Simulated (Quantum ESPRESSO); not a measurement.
# Counting the atoms in a cell of Cu₂Sb

Cu₂Sb (space group P4/nmm, No. 129); a = 3.907 Å and c = 5.981 Å. Cell and atoms were relaxed with LDA in Quantum ESPRESSO.

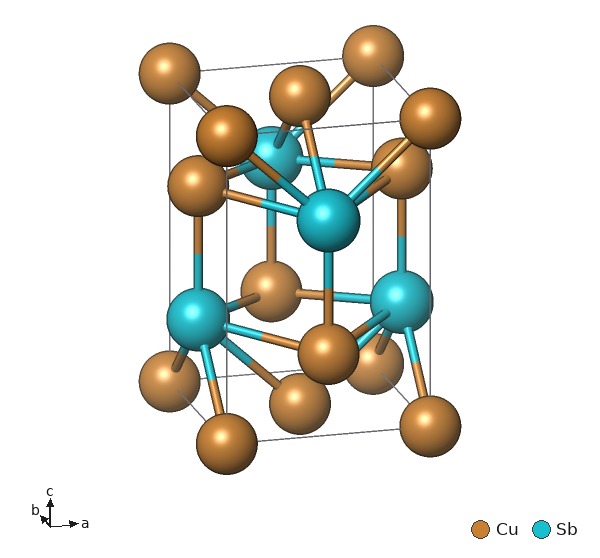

The picture shows more atoms than one cell owns: a corner is shared by eight cells, an edge by four and a face by two. That gives:

```
element        place  drawn  share of each  atoms
     Cu  at a corner      8            1/8      1
     Cu    on a face      6            1/2      3
     Sb    on a face      4            1/2      2
```

So the cell holds 4 Cu and 2 Sb, which is two formula units of Cu₂Sb.

Its volume is 91.31 Å³ and the atoms in it weigh 497.70 u, so the density is 497.70 × 1.6605 / 91.31 = 9.05 g/cm³.

Cost of the run (Quantum ESPRESSO's pw.x, cell relaxation, LDA, Cu2Sb, 6 atoms, k-mesh 6×6×4, cutoff 612.3 eV): 7.8 min of wall time on 4 MPI ranks of Arm Neoverse V1, shared host.

[This study's Quantum ESPRESSO runs used version 7.5.]
